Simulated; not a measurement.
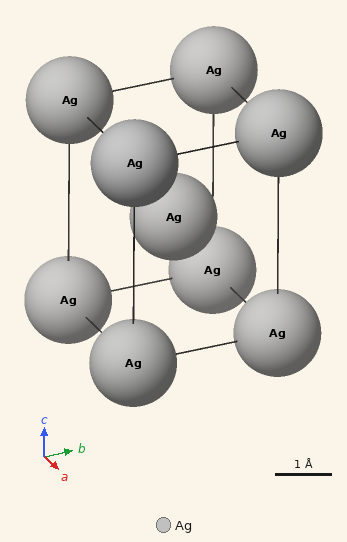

*The starting structure (spheres-only view of the reduced cell, seen at an oblique angle).*

## Run report: Ag, geometry relaxation

System: Ag (Immm, 2 atoms in the cell).
Method: DFT LDA, scalar-relativistic, plane waves, PAW, no spin polarisation.

The structure derives from a Materials Project entry. It belongs to a series of runs on one base structure; here: film's bulk on the substrate's plane, third vector and atoms relaxed.

What the program printed:
```
Warning: crystal.symmetry: narrowed to the stabiliser of the k-point mesh — unitary ops 8 → 4; excluded 4 operations that carry a point of the 9×6×24 mesh (shift [0, 0, 0]) off the mesh (the run samples exactly the mesh kpoints.mp_grid names, as under crystal.symmetry.detect: false, and its converged state has the mesh's symmetry, not the crystal's; ε∞, the Born charges and the force constants of a linear response (`dielectric:` by the response, `phonons.method: dfpt`) are averaged over those of the crystal's operations that the state keeps within a tolerance, where `mesh_tensors`, `unaveraged_element` or `gamma_mean_max_change_ev_ang2` stands beside them; a row that `dielectric.field_direction` solves alone is averaged likewise, with nothing beside; a Γ-centred mesh of equal divisions is mapped onto itself by every operation and keeps the whole group, as does a half-shifted one under kpoints.further_shifts: images)
Engine: dft, aarch64-unknown-linux-gnu
Pseudopotentials: kind: paw
Pseudopotential: Ag, paw, valence charge 19, recommended cutoff 420 eV (normal), Ag.paw
Functional definition: SPW92
  exchange = slater_x
  correlation = pw_c
Crystal: 2 atoms, lattice volume = 31.790 Å³
Basis set: ecut = 420 eV, 635 PW (Γ)
Bands: 23, of which v1, the nominal top of the filled ones, is band 19 counted from 1 (18 counted from 0)
Symmetry: 4 space group operations
k-points: 650 of 1296
Non-local potential: Ag, projectors of the file, l = 0: 3, l = 1: 2, l = 2: 2, l = 3: 1
PAW form: soft (Blöchl's): semilocal exchange-correlation on the pseudo side does not see the compensation charge
PAW frozen core: Ag, regenerated for the run's functional, and the local potential with it (the file was generated under x = pbe(κ = 0.804, μ = 0.2195149727645171), c = pbe(β = 0.06672455060314922))
PAW one-centre angular grid: Ag, 590 points (default); XC on 64 Gauss nodes
Initial density: superposition of atomic densities (neutral atoms: chi_scale 0, normalization atom), corrected by the library's trained network
Initial wavefunctions: pseudopotential atomic-orbital guess
Functional: x = slater, c = lda
SCF iter   1: F=—  HF=-14916.317535 eV  |F-HF|=—  |Δ(HF+E_count)|=         —  Δρ=1.45e-2  dr2=5.55e-2  ethr=1.77e-3  ⟨swp⟩=4.5  Hψ=54276  notcnv=0
preconditioner: auto → Kerker (q_TF=auto, 2.811 Å⁻¹)  [metal: Δε(μ)=0.041 eV  Ē_g=11.706 eV  σ=0.100 eV  W_gap=0.22  n_scr=14 (ndim 8)  ℏωp=30.9 eV  f_vac=0.000  D(μ)=0.51/eV (n_scr^D=2)]
SCF iter   2: F=—  HF=-14916.302200 eV  |F-HF|=—  |Δ(HF+E_count)|=   1.53e-2  Δρ=4.54e-3  dr2=4.05e-3  ethr=1.46e-4  ⟨swp⟩=2.7  Hψ=27885  notcnv=0  defer=11
SCF iter   3: F=—  HF=-14916.300913 eV  |F-HF|=—  |Δ(HF+E_count)|=   1.29e-3  Δρ=1.72e-3  dr2=3.12e-4  ethr=1.06e-5  ⟨swp⟩=2.1  Hψ=19248  notcnv=0  defer=13
SCF iter   4: F=—  HF=-14916.300838 eV  |F-HF|=—  |Δ(HF+E_count)|=   7.55e-5  Δρ=1.64e-4  dr2=4.13e-6  ethr=8.21e-7  ⟨swp⟩=3.0  Hψ=29400  notcnv=0  defer=13
SCF iter   5: F=—  HF=-14916.300838 eV  |F-HF|=—  |Δ(HF+E_count)|=   5.18e-7  Δρ=2.34e-5  dr2=1.80e-7  ethr=1.09e-8  ⟨swp⟩=2.5  Hψ=26459  notcnv=0  defer=13
SCF iter   6: F=-14916.300838 eV  HF=-14916.300838 eV  |F-HF|=1.47e-9  |Δ(HF+E_count)|=   3.92e-8  Δρ=4.04e-6  dr2=4.28e-9  ethr=2.63e-10  ⟨swp⟩=4.5  Hψ=48491  notcnv=0
SCF 1 converged in 6 iterations: F = -14916.300838 eV  dr2 = 4.28e-9
  greatest PAW one-centre occupation: 1.002 electrons in one spin orbital (limit 2), on the Ag atom at site 1 (counted from 0), in its partial waves of l = 0
relax step   1: F+E_penalty+E_count = -14916.30083827 eV  Δ(F+E_penalty+E_count) = +0.000e0 eV  max|allowed force component| = 3.944e-30 eV/Å  Δτ_max = 0.0000 Å  P = +1.030 GPa  Ω = 31.790 Å³  fix = [a, b, gamma]  reactions: a +1.159, b +2.761 GPa; gamma -0.000 GPa/rad  (6 SCF iters, dr2 threshold 1.00e-7 eV, accepted)
Crystal: 2 atoms, lattice volume = 31.620 Å³
Initial density: handed on by an earlier stage of this run
Initial wavefunctions: those handed on with the density
iter 1 solved again at ethr=3.84e-7 eV; its pass at ethr=3.10e-3 eV (dr2=1.46e-4 eV) is discarded
SCF iter   1: F=—  HF=-14916.301237 eV  |F-HF|=—  |Δ(HF+E_count)|=         —  Δρ=6.11e-4  dr2=1.13e-4  ethr=3.84e-7  ⟨swp⟩=2.1  Hψ=71027  notcnv=0
preconditioner: auto → Kerker (q_TF=auto, 2.813 Å⁻¹)  [metal: Δε(μ)=0.048 eV  Ē_g=11.840 eV  σ=0.100 eV  W_gap=0.25  n_scr=14 (ndim 8)  ℏωp=31.0 eV  f_vac=0.000  D(μ)=0.47/eV (n_scr^D=2)]
SCF iter   2: F=—  HF=-14916.301207 eV  |F-HF|=—  |Δ(HF+E_count)|=   2.97e-5  Δρ=2.82e-4  dr2=1.81e-5  ethr=2.99e-7  ⟨swp⟩=2.5  Hψ=21413  notcnv=0
SCF iter   3: F=—  HF=-14916.301202 eV  |F-HF|=—  |Δ(HF+E_count)|=   5.31e-6  Δρ=1.00e-4  dr2=2.01e-6  ethr=4.77e-8  ⟨swp⟩=1.6  Hψ=16568  notcnv=0
SCF iter   4: F=-14916.301202 eV  HF=-14916.301202 eV  |F-HF|=1.84e-8  |Δ(HF+E_count)|=   3.24e-7  Δρ=1.96e-5  dr2=6.47e-8  ethr=5.26e-10  ⟨swp⟩=2.6  Hψ=58284  notcnv=0
SCF 2 converged in 4 iterations: F = -14916.301202 eV  dr2 = 6.47e-8
relax step   2: F+E_penalty+E_count = -14916.30120153 eV  Δ(F+E_penalty+E_count) = -3.633e-4 eV  max|allowed force component| = 1.578e-30 eV/Å  Δτ_max = 0.0000 Å  P = +1.794 GPa  Ω = 31.620 Å³  energy of the carried Pulay correction = +2.383e-5 eV  fix = [a, b, gamma]  reactions: a +1.879, b +3.292 GPa; gamma -0.000 GPa/rad  (4 SCF iters, dr2 threshold 2.00e-7 eV, accepted)
Crystal: 2 atoms, lattice volume = 31.654 Å³
iter 1 solved again at ethr=1.56e-8 eV; its pass at ethr=3.10e-3 eV (dr2=5.91e-6 eV) is discarded
SCF iter   1: F=—  HF=-14916.301220 eV  |F-HF|=—  |Δ(HF+E_count)|=         —  Δρ=1.31e-4  dr2=5.05e-6  ethr=1.56e-8  ⟨swp⟩=2.0  Hψ=69753  notcnv=0
preconditioner: auto → Kerker (q_TF=auto, 2.813 Å⁻¹)  [metal: Δε(μ)=0.048 eV  Ē_g=11.835 eV  σ=0.100 eV  W_gap=0.26  n_scr=14 (ndim 8)  ℏωp=31.0 eV  f_vac=0.000  D(μ)=0.48/eV (n_scr^D=2)]
SCF iter   2: F=—  HF=-14916.301219 eV  |F-HF|=—  |Δ(HF+E_count)|=   1.35e-6  Δρ=5.54e-5  dr2=6.82e-7  ethr=1.33e-8  ⟨swp⟩=2.5  Hψ=23026  notcnv=0
SCF iter   3: F=-14916.301219 eV  HF=-14916.301219 eV  |F-HF|=2.38e-8  |Δ(HF+E_count)|=   2.15e-7  Δρ=1.99e-5  dr2=7.09e-8  ethr=2.97e-10  ⟨swp⟩=4.1  Hψ=49349  notcnv=0
SCF 3 converged in 3 iterations: F = -14916.301219 eV  dr2 = 7.09e-8
relax step   3: F+E_penalty+E_count = -14916.30121875 eV  Δ(F+E_penalty+E_count) = -1.722e-5 eV  max|allowed force component| = 0.000e0 eV/Å  Δτ_max = 0.0000 Å  P = +1.637 GPa  Ω = 31.654 Å³  energy of the carried Pulay correction = +1.899e-5 eV  fix = [a, b, gamma]  reactions: a +1.733, b +3.184 GPa; gamma -0.000 GPa/rad  (3 SCF iters, dr2 threshold 1.13e-7 eV, accepted)
Initial wavefunctions: pseudopotential atomic-orbital guess (no wavefunctions were taken with the density)
iter 1 solved again at ethr=4.87e-10 eV; its pass at ethr=3.10e-3 eV (dr2=1.85e-7 eV) is discarded
SCF iter   1: F=—  HF=-14916.301200 eV  |F-HF|=—  |Δ(HF+E_count)|=         —  Δρ=1.93e-5  dr2=6.77e-8  ethr=4.87e-10  ⟨swp⟩=4.0  Hψ=106395  notcnv=0
preconditioner: auto → Kerker (q_TF=auto, 2.813 Å⁻¹)  [metal: Δε(μ)=0.048 eV  Ē_g=11.834 eV  σ=0.100 eV  W_gap=0.26  n_scr=14 (ndim 8)  ℏωp=31.0 eV  f_vac=0.000  D(μ)=0.48/eV (n_scr^D=2)]
SCF iter   2: F=—  HF=-14916.301200 eV  |F-HF|=—  |Δ(HF+E_count)|=   1.76e-9  Δρ=1.20e-5  dr2=2.12e-8  ethr=1.78e-10  ⟨swp⟩=1.0  Hψ=14952  notcnv=0
SCF iter   3: F=—  HF=-14916.301200 eV  |F-HF|=—  |Δ(HF+E_count)|=   1.94e-9  Δρ=1.48e-6  dr2=5.63e-10  ethr=5.59e-11  ⟨swp⟩=2.1  Hψ=25999  notcnv=0
SCF iter   4: F=-14916.301200 eV  HF=-14916.301200 eV  |F-HF|=9.09e-12  |Δ(HF+E_count)|=  9.28e-11  Δρ=4.86e-7  dr2=3.95e-11  ethr=1.00e-12  ⟨swp⟩=4.2  Hψ=50643  notcnv=0
SCF 4 converged in 4 iterations: F = -14916.301200 eV  dr2 = 3.95e-11
relax step   4: F+E_penalty+E_count = -14916.30119960 eV  Δ(F+E_penalty+E_count) = +1.915e-5 eV  max|allowed force component| = 2.524e-29 eV/Å  Δτ_max = 0.0000 Å  P = +1.637 GPa  Ω = 31.654 Å³  fix = [a, b, gamma]  reactions: a +1.733, b +3.184 GPa; gamma -0.000 GPa/rad  stress off target by 8.74e-3 GPa on what of the cell is left free  SCF on the basis re-selected at this cell (its energy is not comparable with the rows above)  (4 SCF iters)
```

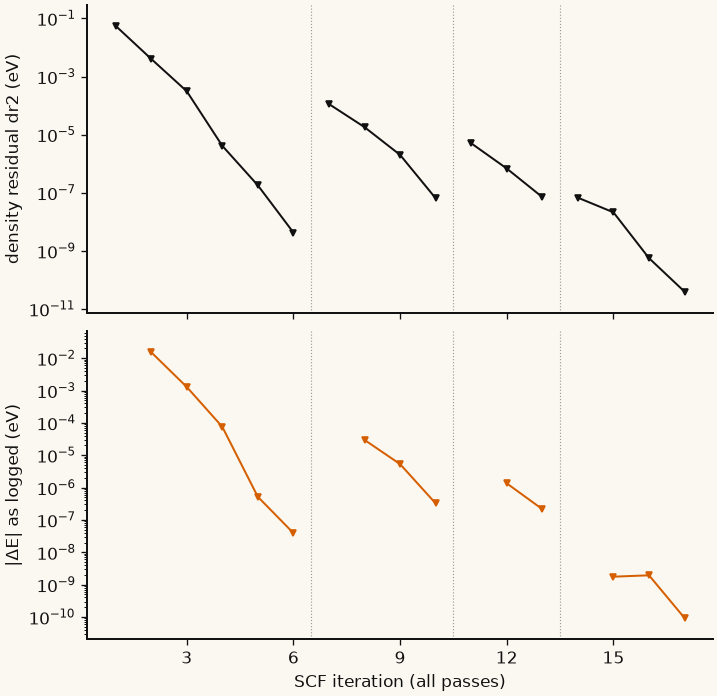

*Convergence of the self-consistent field: density residual dr2 and size of the energy change against the SCF iteration. The dotted lines part the SCF passes of the relaxation: geometry steps, rejected trials and re-solves on a re-selected basis.*

The passes take 6, 4, 3 and 4 iterations.

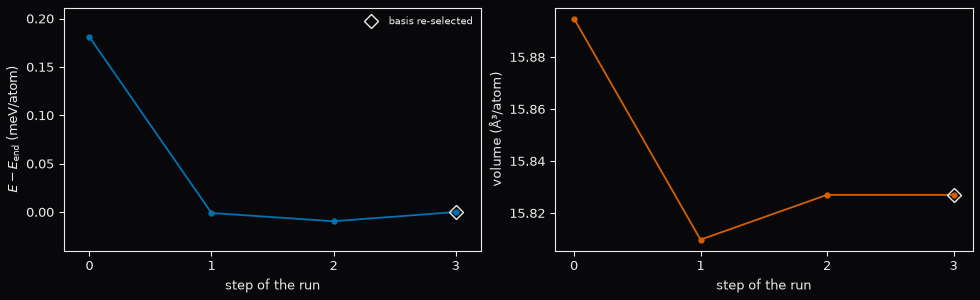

*Progress of the relaxation, step by step (the first geometry is step 0 here and step 1 in the log).*

Over 2 geometry steps the energy falls by 0.2 meV per atom. All forces vanish by symmetry, so only the cell relaxes. The pressure goes from 1.03 to 1.64 GPa. The atoms keep their places relative to the cell (all moves are under 0.005 Å). A last SCF at the same geometry on a re-selected plane-wave basis shifts the energy by +0.0 meV per atom.

```
basis re-selected at this cell: Δ(F+E_penalty+E_count) = +1.915e-5 eV, ΔP = +0.000 GPa vs the last step (what re-selecting the basis moved, of the pressure what is left beyond the Pulay correction that the steps carried, after the strain that the cell walked since its last selection, with what the two solves' SCF thresholds leave and, on support functions, any second-order correction that the steps lacked; it is no measure of the basis error at this ecutwfc). This SCF's stress stands 8.74e-3 GPa from its target on what of the cell is left free (relax.cell.stress_tol is 1.00e-1 GPa) and its largest allowed force component is 2.52e-29 eV/Å (relax.f_tol is 1.00e-2 eV/Å): within both
SCF converged after 4 iterations
Free energy (F): -14916.301200 eV
Harris-Foulkes:  -14916.301200 eV  (|F-HF|=9.09e-12)
Internal energy: -14916.298800 eV  (E = F + TS)
E sigma→0 (E₀):  -14916.300000 eV
Entropy (-TS):   -0.002400 eV (-1.200 meV/atom)
Fermi energy:    18.689447 eV
--- Per-component energies (eV) ---
  E_band       = -422.195158
  E_kinetic    = 1057.103916
  E_local      = -4161.909157  (includes V_loc(G=0)·N_el)
  E_nonlocal   = 172.266860
  E_hartree    = 1903.495156
  E_xc         = -368.911965
  E_vxc        = -471.239492  (∫ρ·V_xc dr)
  E_paw        = -7540.016336  (= ΣΔE_a)
  E_vpaw       = -825.408052  (= ΣTr[D̂ρ^β])
  E_aug_tail   = 0.000486  (compensation charges beyond the density's cutoff)
  E_ewald      = -5979.777375
  E_core_change = 1.449615  (= ΣΔE_core)
  E_smearing   = -0.002400  (= −TS)
  E_closure    = -0.000000  (closes the sum)
  Σ components = -14916.301200   (vs F -14916.301200, Δ=0.00e0)
--- Forces (eV/Å), atoms counted from 1 ---
  atom   1  Ag     0.00000000     0.00000000     0.00000000
  atom   2  Ag     0.00000000     0.00000000     0.00000000
  max |Σ_I F_I| component: 1.51e-28 eV/Å
--- Stress (GPa, compression-positive) ---
        1.732866       0.000000       0.005724
        0.000000       3.184371      -0.000000
        0.005724      -0.000000      -0.005715
  P = ⅓ Tr σ = 1.6372 GPa (16.372 kbar)
--- Band table (eV; the first three rows and the last of 650) ---
  k-point 0: bands = ["-73.2413", "-73.2084", "-36.8802", "-36.7543", "-36.7500", "-36.6723", "-36.6683", "-36.6655", "10.2810", "11.7787", "11.9491", "13.5830", "13.7064", "13.7167", "14.8430", "14.9111", "15.7542", "16.0152", "16.0525", "20.1157", "25.9220", "29.6729", "29.6995"]
  k-point 1: bands = ["-73.2402", "-73.2089", "-36.8757", "-36.7550", "-36.7486", "-36.6808", "-36.6713", "-36.6664", "10.4312", "11.8549", "12.0125", "13.5426", "13.7537", "13.7566", "14.8052", "14.9201", "15.6348", "15.8484", "15.9939", "19.8969", "26.4871", "29.6057", "29.6340"]
  k-point 2: bands = ["-73.2372", "-73.2101", "-36.8640", "-36.7566", "-36.7439", "-36.7041", "-36.6803", "-36.6693", "10.8613", "12.0777", "12.1954", "13.4376", "13.8644", "13.8736", "14.7060", "14.9809", "15.0844", "15.6467", "15.8254", "19.4424", "27.8696", "29.4487", "29.4670"]
  k-point 649: bands = ["-73.2175", "-73.2165", "-36.8809", "-36.8773", "-36.7095", "-36.7074", "-36.7008", "-36.6991", "11.9177", "11.9412", "13.5634", "13.6293", "13.7315", "13.7918", "15.3136", "15.4778", "15.6754", "15.6776", "17.4425", "17.9485", "23.3661", "24.1138", "34.0301"]
--- Relaxed structure (3 steps of the walk, 3 accepted, 1 SCFs on fresh bases) ---
  F+E_penalty+E_count = -14916.30119960 eV   max|allowed force component| = 2.524e-29 eV/Å   (the final SCF, on the basis selected at the relaxed cell)
  cell:  # Å, volume = 31.6540 Å³
    - [3.9621888997449464, 5.722547325379043e-12, 0.0013220293408815057]
    - [8.092903191883979e-12, 5.6033815906, -4.8509510497290156e-8]
    - [-1.9806166943924899, 1.4008453852012852, 1.42508794972531]
  atoms:
    - { symbol: Ag, position: [1.6543612251060553e-24, 0.49999999999999994, 0.0] }
    - { symbol: Ag, position: [0.0, 0.0, 0.0] }
```

Trajectory as extended XYZ (Å, eV, eV/Å), 4 frames, from step=1 to step=4:
```
2
Lattice="3.9622 0.0000 0.0000 0.0000 5.6034 0.0000 -1.9811 1.4008 1.4319" Properties=species:S:1:pos:R:3:forces:R:3 step=1 energy=-14916.30084 pressure_GPa=1.03
Ag    0.0000    2.8017    0.0000    0.0000   0.0000   0.0000
Ag    0.0000    0.0000    0.0000    0.0000   0.0000   0.0000
2
Lattice="3.9622 0.0000 0.0012 0.0000 5.6034 0.0000 -1.9807 1.4008 1.4236" Properties=species:S:1:pos:R:3:forces:R:3 step=2 energy=-14916.30120 pressure_GPa=1.79
Ag    0.0000    2.8017    0.0000    0.0000   0.0000   0.0000
Ag    0.0000    0.0000    0.0000    0.0000   0.0000   0.0000
2
Lattice="3.9622 0.0000 0.0013 0.0000 5.6034 0.0000 -1.9806 1.4008 1.4251" Properties=species:S:1:pos:R:3:forces:R:3 step=3 energy=-14916.30122 pressure_GPa=1.64
Ag    0.0000    2.8017    0.0000    0.0000   0.0000   0.0000
Ag    0.0000    0.0000    0.0000    0.0000   0.0000   0.0000
2
Lattice="3.9622 0.0000 0.0013 0.0000 5.6034 0.0000 -1.9806 1.4008 1.4251" Properties=species:S:1:pos:R:3:forces:R:3 step=4 energy=-14916.30120 pressure_GPa=1.64
Ag    0.0000    2.8017    0.0000    0.0000   0.0000   0.0000
Ag    0.0000    0.0000    0.0000    0.0000   0.0000   0.0000
```

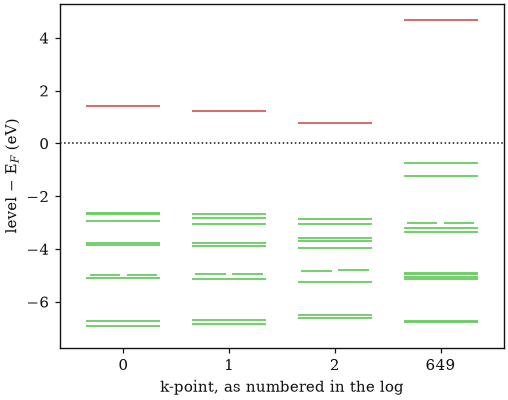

*Kohn–Sham levels near the Fermi level (dotted) at the few k-points that the log prints; levels within 0.02 eV of each other stand side by side.*

The system is metallic on the full mesh.

The run was set up as follows.

Input file:
```yaml
crystal:
  lattice:
    - [3.9621891203, 0.0, 0.0]
    - [0.0, 5.6033815906, 0.0]
    - [-1.9810945601, 1.4008453976, 1.4318572975]
  atoms:
    - { symbol: Ag, position: [0.0, 0.5, 0.0] }
    - { symbol: Ag, position: [0.0, 0.0, 0.0] }
basis:
  ecutwfc: 420
kpoints:
  mp_grid: { grid: [9, 6, 24] }
hamiltonian:
  xc: lda
scf:
  occupations: { method: gaussian, width: 0.1 }
output:
  forces: true
  stress: true
  eigenvalues: true
relax:
  adjacent_minimum: "off"
  f_tol: 0.01
  max_steps: 50
  cell: { fix: [a, b, gamma], stress_tol: 0.1 }
```

Command:
```bash
dft run input.yaml --threads 4 --pin off --max-ram 8192MiB --backend cpu --events-out ev --progress --plain --runs-dir out
```

Results in brief:

- outcome: converged
- space group (tolerance 0.01 Å): Immm (71)
- electrons treated: 38
- free energy: −14916.3012 eV
- Fermi energy: 18.689 eV
- gap on the k-point mesh: none (metallic)
- pressure: 1.64 GPa
- final volume: 31.65 Å³
- largest force (length of the vector) at the end: under 0.001 eV/Å
- final cell: a = 3.962 Å, b = 5.603 Å, c = 2.814 Å, α = 60.14°, β = 134.73°, γ = 90.00°
- hardware: 4 threads of Arm Neoverse V1, 24 GiB of memory available, shared host
- wall time: 24 s (CPU time 94 s)
- peak memory: 0.65 GiB

Remarks:

Warnings of the run: the k-point mesh lowers the symmetry that the run can use.
